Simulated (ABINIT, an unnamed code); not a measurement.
**How the form of the self-energy moves the gap of Ca3BiN (Pm-3m)**

How much does the gap of Ca3BiN (Pm-3m) depend on the approximation to the self-energy?

Method: LDA and many-body steps on it, plane waves, in ABINIT 10.8.3.

## Step 1: The structure

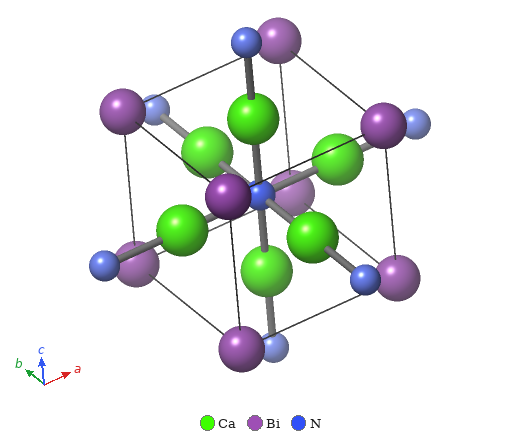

The starting structure, seen from a free direction (calcium green, bismuth purple, nitrogen blue). Some periodic images of atoms are drawn too.

The cell and positions come from the Crystallography Open Database and are kept as given unless a step says otherwise. Spin-orbit coupling is left out unless a step names it.

## Step 2: Empty states on the mesh, 2×2×2 mesh, 234 bands

This step: ABINIT 10.8.3; DFT, LDA, plane waves, norm-conserving pseudopotentials.

The sums over transitions need many empty states on a uniform mesh; this step solves for them.

Contents of run.abi:

```
acell 3*1.0 Angstrom
rprim 
  4.888400000000 0.000000000000 0.000000000000
  0.000000000000 4.888400000000 0.000000000000
  0.000000000000 0.000000000000 4.888400000000
ntypat 3
znucl 20 83 7
natom 5
typat 1 1 1 2 3
xred 
  0.000000000000 0.500000000000 0.500000000000
  0.500000000000 0.000000000000 0.500000000000
  0.500000000000 0.500000000000 0.000000000000
  0.000000000000 0.000000000000 0.000000000000
  0.500000000000 0.500000000000 0.500000000000
pp_dirpath "pseudos"
pseudos "Ca.upf, Bi.upf, N.upf"
ecut 36
ngkpt 2 2 2
nshiftk 1
shiftk 0 0 0
kptopt 1
chksymbreak 0
iscf -2
irdden 1
istwfk *1
nband 234
nbdbuf 20
tolwfr 1e-09
nstep 60
prtvol 0
indata_prefix "in"
outdata_prefix "out"
tmpdata_prefix "tmp"
```

Launch:

```
OMP_NUM_THREADS=1 mpirun -n 4 abinit run.abi > log
```

Numbers of over 12 decimals in the logs are rounded to 6 here.

Output:

```text
.Version 10.8.3 of ABINIT. v10.8.2 released Aug 2026.

 Symmetries : space group Pm -3 m (#221); Bravais cP (primitive cubic)
[... echo of the input left out ...]
== DATASET  1 ==================================================================
-   mpi_nproc: 4, omp_nthreads: 1 (-1 if OMP is not activated)

--- !DatasetInfo
iteration_state: {dtset: 1, }
dimensions: {natom: 5, nkpt: 4, mband: 234, nsppol: 1, nspinor: 1, nspden: 1, mpw: 8217, }
cutoff_energies: {ecut:  36.0, pawecutdg:  -1.0, }
[...]
2.83838    2.83838    2.87471    2.87471    2.87472    2.87656    2.87656    2.87656
   2.88857    2.88857    2.88857    2.90618    2.90618    2.90619    2.93346    2.93474
   2.95899    2.95989
 prteigrs : prtvol=0 or 1, do not print more k-points.

== END DATASET(S) ==============================================================
================================================================================

 -outvars: echo values of variables after computation  --------
            nband         234
             nkpt           4
          spgroup         221
 [... the other variables as echoed above ...]

 Calculation completed.
```

It took 1.7 min on 4 MPI ranks of Arm Neoverse V1, shared host; peak memory 0.55 GiB; 6.7 min of CPU time.

Numbers from this step:

| Property | Result |
| --- | --- |
| gap | 0.3369 eV |
| k of the valence top | 0, 0, 0 |
| k of the conduction bottom | 0, 0, 0 |
| least direct gap | 0.3369 eV |
| k points computed | 4 |
| lowest point of the top converged band, above the valence top | 67.3221 eV |

On this mesh the gap is 0.337 eV.

The density comes from a self-consistent run that is not shown.

## Step 3: Screening, 2×2×2 mesh, 102 bands, screening to 114.3 eV

The RPA dielectric matrix is built and inverted for each q.

This step: RPA screening on LDA, plane waves, norm-conserving pseudopotentials.

run.abi: that of step 2 with these lines changed.

```diff
@@ -23,10 +23,11 @@
 chksymbreak 0
-iscf -2
-irdden 1
 istwfk *1
-nband 234
-nbdbuf 20
-tolwfr 1e-09
-nstep 60
-prtvol 0
+occopt 1
+irdwfk 1
+optdriver 3
+nband 102
+ecuteps 4.2
+inclvkb 2
+awtr 1
+symchi 1
 indata_prefix "in"
```

Output:

```text
.Version 10.8.3 of ABINIT. v10.8.2 released Aug 2026.

 Symmetries : space group Pm -3 m (#221); Bravais cP (primitive cubic)
[... echo of the input left out ...]
== DATASET  1 ==================================================================
-   mpi_nproc: 4, omp_nthreads: 1 (-1 if OMP is not activated)

--- !DatasetInfo
iteration_state: {dtset: 1, }
dimensions: {natom: 5, nkpt: 4, mband: 102, nsppol: 1, nspinor: 1, nspden: 1, mpw: 8217, }
cutoff_energies: {ecut:  36.0, pawecutdg:  -1.0, }
electrons: {nelect:   5.00000000E+01, charge:   0.00000000E+00, occopt:   1.00000000E+00, tsmear:   1.00000000E-02, }

 SCREENING: Calculation of the susceptibility and dielectric matrices

 Based on a program developped by R.W. Godby, V. Olevano, G. Onida, and L. Reining.
 Incorporated in ABINIT by V. Olevano, G.-M. Rignanese, and M. Torrent.
.Using double precision arithmetic ; gwpc =  8

[... cell and pseudopotentials left out ...]
--------------------------------------------------------------------------------

 ==== K-mesh for the wavefunctions ====
 Number of points in the irreducible wedge :     4
[... list of points left out ...]
 Together with 48 symmetry operations and time-reversal symmetry
 yields     8 points in the full Brillouin Zone.

 ==== Q-mesh for the screening function ====
 Number of points in the irreducible wedge :     4
[... list of points left out ...]
 Together with 48 symmetry operations and time-reversal symmetry
 yields     8 points in the full Brillouin Zone.

 setmesh: FFT mesh size selected  =    36x   36x   36
          total number of points  =        46656

 vcoul_init : cutoff-mode = AUXILIARY_FUNCTION
 q-points for optical limit:   1
     1)      0.000010    0.000020    0.000030

- screening: taking advantage of time-reversal symmetry
- Maximum band index for partially occupied states nbvw = 25
- Remaining bands to be divided among processors   nbcw = 77
- Number of bands treated by each node ~19

 Number of electrons calculated from density =   50.0000; Expected =   50.0000
 average of density, n =  0.063427
 r_s =    1.5555
 omega_plasma =   24.2936 [eV]

 calculating chi0 at frequencies [eV] :
  1    0.000000E+00    0.000000E+00
  2    0.000000E+00    2.429362E+01

--------------------------------------------------------------------------------
  q-point number  1        q = ( 0.000000, 0.000000, 0.000000) [r.l.u.]
--------------------------------------------------------------------------------
[... chi0 elements left out ...]
 For q-point:  0.000010 0.000020 0.000030
  dielectric constant = 309.8948
  dielectric constant without local fields = 366.8765

  Average fulfillment of the sum rule on Im[epsilon] for q-point    1 :     53.51  [%]
[... wings left out ...]
  q-point number  2        q = ( 0.500000, 0.000000, 0.000000) [r.l.u.]
--------------------------------------------------------------------------------
[... chi0 elements left out ...]
  Average fulfillment of the sum rule on Im[epsilon] for q-point    2 :     62.12  [%]

 [... 2 further q-points ...]
```

The job ended after 22 s (4 MPI ranks; peak memory 1.1 GiB; 86 s of CPU time).

This step gave:

* ε∞ with local fields, on this mesh, along the program's q direction: 309.9
* the same without local fields: 366.9
* plasma frequency: 24.29 eV
* plane waves in the screening matrix: 341

Local fields lower ε∞ by 16 %. The value itself is an artefact of the mesh, where one narrow direct gap carries too much weight.

## Step 4: G0W0, Godby-Needs plasmon pole

The self-energy is evaluated for the states that the input lists, and the levels follow from it, in one-shot runs by the linearised quasiparticle equation.

This step: G0W0 on LDA, plane waves, norm-conserving pseudopotentials.

run.abi: that of step 3 with these lines changed.

```diff
@@ -26,8 +26,15 @@
 irdwfk 1
-optdriver 3
+optdriver 4
 nband 102
+gwcalctyp 0
+ecutsigx 36
+symsigma 1
+nkptgw 1
+kptgw 
+  0.0000000000 0.0000000000 0.0000000000
+bdgw 
+  23 27
 ecuteps 4.2
-inclvkb 2
-awtr 1
-symchi 1
+irdscr 1
+ppmodel 1
 indata_prefix "in"
```

Output:

```text
.Version 10.8.3 of ABINIT. v10.8.2 released Aug 2026.

 Symmetries : space group Pm -3 m (#221); Bravais cP (primitive cubic)
[... echo of the input left out ...]
== DATASET  1 ==================================================================
-   mpi_nproc: 4, omp_nthreads: 1 (-1 if OMP is not activated)

--- !DatasetInfo
iteration_state: {dtset: 1, }
dimensions: {natom: 5, nkpt: 4, mband: 102, nsppol: 1, nspinor: 1, nspden: 1, mpw: 8217, }
cutoff_energies: {ecut:  36.0, pawecutdg:  -1.0, }
electrons: {nelect:   5.00000000E+01, charge:   0.00000000E+00, occopt:   1.00000000E+00, tsmear:   1.00000000E-02, }

 SIGMA: Calculation of the GW corrections

 Based on a program developped by R.W. Godby, V. Olevano, G. Onida, and L. Reining.
 Incorporated in ABINIT by V. Olevano, G.-M. Rignanese, and M. Torrent.
.Using double precision arithmetic ; gwpc =  8

[... cell and pseudopotentials left out ...]
--------------------------------------------------------------------------------

 ==== K-mesh for the wavefunctions ====
 Number of points in the irreducible wedge :     4
[... list of points left out ...]
 Together with 48 symmetry operations and time-reversal symmetry
 yields     8 points in the full Brillouin Zone.

 ==== Q-mesh for screening function ====
 Number of points in the irreducible wedge :     4
[... list of points left out ...]
 Together with 48 symmetry operations and time-reversal symmetry
 yields     8 points in the full Brillouin Zone.

 vcoul_init : cutoff-mode = AUXILIARY_FUNCTION
 q-points for optical limit:   1
     1)      0.000010    0.000020    0.000030
 setmesh: FFT mesh size selected  =    50x   50x   50
          total number of points  =       125000

 Number of electrons calculated from density =   50.0000; Expected =   50.0000
 average of density, n =  0.063427
 r_s =    1.5555
 omega_plasma =   24.2936 [eV]

 === KS Band Gaps ===
  >>>> For spin  1
   Minimum direct gap =   0.3368 [eV], located at k-point      :   0.0000  0.0000  0.0000
   Fundamental gap    =   0.3368 [eV], Top of valence bands at :   0.0000  0.0000  0.0000
                                       Bottom of conduction at :   0.0000  0.0000  0.0000
 SIGMA fundamental parameters:
 PLASMON POLE MODEL  1
 number of plane-waves for SigmaX                 8217
 number of plane-waves for SigmaC and W            341
 number of plane-waves for wavefunctions          8217
 number of bands                                   102
 number of independent spin polarizations            1
 number of spinorial components                      1
 number of k-points in IBZ                           4
 number of q-points in IBZ                           4
 number of symmetry operations                      48
 number of k-points in BZ                            8
 number of q-points in BZ                            8
 number of frequencies for dSigma/dE                 9
 frequency step for dSigma/dE [eV]                0.25
 number of omega for Sigma on real axis              0
 max omega for Sigma on real axis  [eV]           0.00
 zcut for avoiding poles [eV]                     0.10

 EPSILON^-1 parameters (SCR file):
 dimension of the eps^-1 matrix on file            341
 dimension of the eps^-1 matrix used               341
 number of plane-waves for wavefunctions          8217
 number of bands                                   102
 number of q-points in IBZ                           4
 number of frequencies                               2
 number of real frequencies                          1
 number of imag frequencies                          1

 matrix elements of self-energy operator (all in [eV])

 Perturbative Calculation

--- !SelfEnergy_ee
iteration_state: {dtset: 1, }
kpoint     : [   0.000,    0.000,    0.000, ]
spin       : 1
KS_gap     :    0.337
QP_gap     :    1.168
Delta_QP_KS:    0.832
data: !SigmaeeData |
     Band     E0 <VxcDFT>   SigX SigC(E0)      Z dSigC/dE  Sig(E)    E-E0       E
       23   6.020 -13.609 -16.157   2.694   0.776  -0.288 -13.496   0.113   6.133
       24   6.020 -13.609 -16.157   2.694   0.776  -0.288 -13.496   0.113   6.133
       25   6.020 -13.609 -16.157   2.694   0.776  -0.288 -13.496   0.113   6.133
       26   6.357 -10.000  -4.814  -4.007   0.802  -0.247  -9.055   0.945   7.302
       27   6.357 -10.000  -4.814  -4.007   0.802  -0.247  -9.055   0.945   7.302

== END DATASET(S) ==============================================================
================================================================================

 -outvars: echo values of variables after computation  --------
           etotal      0.0000000000E+00
            nband         102
             nkpt           4
          spgroup         221
 [... the other variables as echoed above ...]

 Calculation completed.
```

The job ended after 6.8 s (4 MPI ranks; peak memory 0.93 GiB).

Numbers from this step:

- G0W0 gap on the points computed: 1.169 eV
- starting gap on the mesh: 0.3369 eV
- k of the valence top: 0, 0, 0
- k of the conduction bottom: 0, 0, 0
- Z at the valence top: 0.776
- Z at the conduction bottom: 0.802
- least direct G0W0 gap on the computed points: 1.169 eV

The gap on the mesh goes from 0.34 eV to 1.17 eV, a correction of +0.83 eV.

## Step 5: G0W0, Engel-Farid plasmon pole

run.abi: that of step 4 with these lines changed.

```diff
@@ -38,3 +38,3 @@
 irdscr 1
-ppmodel 1
+ppmodel 4
 indata_prefix "in"
```

Output:

```text
.Version 10.8.3 of ABINIT. v10.8.2 released Aug 2026.

 Symmetries : space group Pm -3 m (#221); Bravais cP (primitive cubic)
[... echo of the input left out ...]
== DATASET  1 ==================================================================
-   mpi_nproc: 4, omp_nthreads: 1 (-1 if OMP is not activated)

--- !DatasetInfo
iteration_state: {dtset: 1, }
dimensions: {natom: 5, nkpt: 4, mband: 102, nsppol: 1, nspinor: 1, nspden: 1, mpw: 8217, }
cutoff_energies: {ecut:  36.0, pawecutdg:  -1.0, }
electrons: {nelect:   5.00000000E+01, charge:   0.00000000E+00, occopt:   1.00000000E+00, tsmear:   1.00000000E-02, }

 SIGMA: Calculation of the GW corrections

 Based on a program developped by R.W. Godby, V. Olevano, G. Onida, and L. Reining.
 Incorporated in ABINIT by V. Olevano, G.-M. Rignanese, and M. Torrent.
.Using double precision arithmetic ; gwpc =  8

[... cell and pseudopotentials left out ...]
--------------------------------------------------------------------------------

 ==== K-mesh for the wavefunctions ====
 Number of points in the irreducible wedge :     4
[... list of points left out ...]
 Together with 48 symmetry operations and time-reversal symmetry
 yields     8 points in the full Brillouin Zone.

 ==== Q-mesh for screening function ====
 Number of points in the irreducible wedge :     4
[... list of points left out ...]
 Together with 48 symmetry operations and time-reversal symmetry
 yields     8 points in the full Brillouin Zone.

 vcoul_init : cutoff-mode = AUXILIARY_FUNCTION
 q-points for optical limit:   1
     1)      0.000010    0.000020    0.000030
 setmesh: FFT mesh size selected  =    50x   50x   50
          total number of points  =       125000

 Number of electrons calculated from density =   50.0000; Expected =   50.0000
[...]
number of q-points in IBZ                           4
 number of symmetry operations                      48
 number of k-points in BZ                            8
 number of q-points in BZ                            8
 number of frequencies for dSigma/dE                 9
 frequency step for dSigma/dE [eV]                0.25
 number of omega for Sigma on real axis              0
 max omega for Sigma on real axis  [eV]           0.00
 zcut for avoiding poles [eV]                     0.10

 EPSILON^-1 parameters (SCR file):
 dimension of the eps^-1 matrix on file            341
 dimension of the eps^-1 matrix used               341
 number of plane-waves for wavefunctions          8217
 number of bands                                   102
 number of q-points in IBZ                           4
 number of frequencies                               2
 number of real frequencies                          1
 number of imag frequencies                          1

 matrix elements of self-energy operator (all in [eV])

 Perturbative Calculation

--- !SelfEnergy_ee
iteration_state: {dtset: 1, }
kpoint     : [   0.000,    0.000,    0.000, ]
spin       : 1
KS_gap     :    0.337
QP_gap     :    1.144
Delta_QP_KS:    0.807
data: !SigmaeeData |
     Band     E0 <VxcDFT>   SigX SigC(E0)      Z dSigC/dE  Sig(E)    E-E0       E
       23   6.020 -13.609 -16.157   2.648   0.781  -0.280 -13.531   0.078   6.098
       24   6.020 -13.609 -16.157   2.648   0.781  -0.280 -13.531   0.078   6.098
       25   6.020 -13.609 -16.157   2.648   0.781  -0.280 -13.531   0.078   6.098
       26   6.357 -10.000  -4.814  -4.080   0.801  -0.249  -9.114   0.885   7.242
       27   6.357 -10.000  -4.814  -4.080   0.801  -0.249  -9.114   0.885   7.242

== END DATASET(S) ==============================================================
================================================================================

 -outvars: echo values of variables after computation  --------
           etotal      0.0000000000E+00
            nband         102
             nkpt           4
          spgroup         221
 [... the other variables as echoed above ...]

 Calculation completed.
```

It took 5.5 s on 4 MPI ranks; peak memory 0.48 GiB.

This step gave:

- G0W0 gap on the points computed: 1.144 eV
- starting gap on the mesh: 0.3369 eV
- k of the valence top: 0, 0, 0
- k of the conduction bottom: 0, 0, 0
- Z at the valence top: 0.781
- Z at the conduction bottom: 0.801
- least direct G0W0 gap on the computed points: 1.144 eV

Against G0W0 in ABINIT (2×2×2 mesh, 102 bands, screening to 114.3 eV, Godby-Needs plasmon pole), the gap moves by −0.025 eV.

## Step 6: G0W0, von der Linden-Horsch plasmon pole

run.abi: that of step 5 with these lines changed.

```diff
@@ -38,3 +38,3 @@
 irdscr 1
-ppmodel 4
+ppmodel 3
 indata_prefix "in"
```

Output:

```text
.Version 10.8.3 of ABINIT. v10.8.2 released Aug 2026.

 Symmetries : space group Pm -3 m (#221); Bravais cP (primitive cubic)
[... echo of the input left out ...]
== DATASET  1 ==================================================================
-   mpi_nproc: 4, omp_nthreads: 1 (-1 if OMP is not activated)

--- !DatasetInfo
iteration_state: {dtset: 1, }
dimensions: {natom: 5, nkpt: 4, mband: 102, nsppol: 1, nspinor: 1, nspden: 1, mpw: 8217, }
cutoff_energies: {ecut:  36.0, pawecutdg:  -1.0, }
[...]
25   6.020 -13.609 -16.157   2.501   0.832  -0.201 -13.649  -0.039   5.981
       26   6.357 -10.000  -4.814  -4.346   0.856  -0.169  -9.281   0.719   7.075
       27   6.357 -10.000  -4.814  -4.346   0.856  -0.169  -9.281   0.719   7.075

== END DATASET(S) ==============================================================
================================================================================

 -outvars: echo values of variables after computation  --------
           etotal      0.0000000000E+00
            nband         102
             nkpt           4
          spgroup         221
 [... the other variables as echoed above ...]

 Calculation completed.
```

Run time: 5.5 s. Hardware: 4 MPI ranks; peak memory 0.48 GiB; 22 s of CPU time.

This step gave:

```yaml
g0w0_gap_on_the_points_computed: 1.094 eV
starting_gap_on_the_mesh: 0.3369 eV
k_of_the_valence_top: 0, 0, 0
k_of_the_conduction_bottom: 0, 0, 0
least_direct_g0w0_gap_on_the_computed_points: 1.094 eV
```

Against G0W0 in ABINIT (2×2×2 mesh, 102 bands, screening to 114.3 eV, Godby-Needs plasmon pole), the gap moves by −0.075 eV.

[end of part 1 of 2]

[Paths, hosts, dates, memory and timing lines, banners, echoed tables and standing remarks are left out of the program output.]

[Logs are printed without paths, hosts, clocks, repeated set-up lines and the standing remarks that a program may print on its own settings, such as how far it seeks lower states.]

[Runs of the session that timed out or met a known fault of the program may be left out.]

[Hosts, paths, dates, database ids (printed as entryN), source tags and the programs' standing remarks are cut or masked in the printed files.]

[G0W0 gaps are taken among the corrected bands and points alone; a level outside them can change the order at an edge.]

[Where the unnamed code stands beside ABINIT at settings called matched, ABINIT's density can come from a denser mesh and the files from another edition; pairs whose starting gaps differed by over 0.03 eV were left out, so agreement reads better than it is.]
